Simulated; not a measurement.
# Direct or indirect: BiAs sheet (P3m1)

```
Bi As
1.0
     4.00103    0.00000    0.00000
     2.00052    3.46500    0.00000
     0.00000    0.00000   26.67187
Bi As
1 1
Direct
  0.66667 0.66667 0.35506
  0.00000 0.00000 0.29702
```

Method: PBE, independent particles, without spin-orbit coupling, line width 0.1 eV (Gaussian). The band structure gives a fundamental gap of 1.08 eV. The spectrum of vertical transitions near the edge:

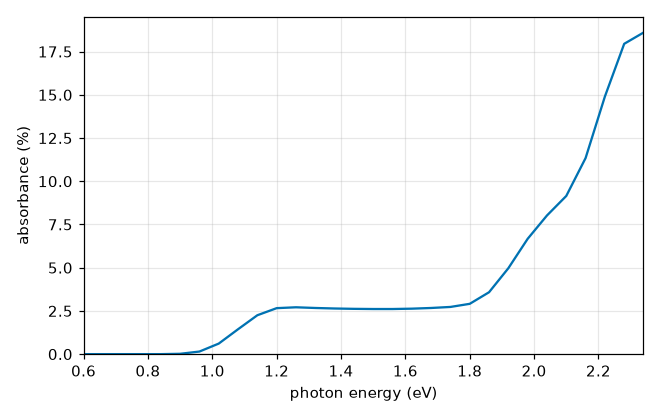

Q: Is the gap direct or indirect, and about where do vertical transitions set in?

A: Direct: the band path has its least direct gap at the fundamental one, 1.08 eV, and the curves rise from there. Lines are broadened by 0.1 eV, which spreads the edge.

Note: cells built here by substitution need not match a known phase.

Wall times of the underlying runs (PBE, BiAs, 2 atoms, cutoff 420 eV), all on 4 threads of AMD EPYC 9R14 (Zen 4), shared host:

| run | k-mesh | dense mesh | wall time |
| --- | --- | --- | --- |
| cell relaxation | 7×7×1 | – | 13 s |
| SCF and bands | 8×8×1 | – | 3.9 s |
| SCF and optical response | 8×8×1 | 15×15×1 | 21 s |

[Logs are printed without paths, hosts, clocks, repeated set-up lines and the standing remarks that a program may print on its own settings, such as how far it seeks lower states.]
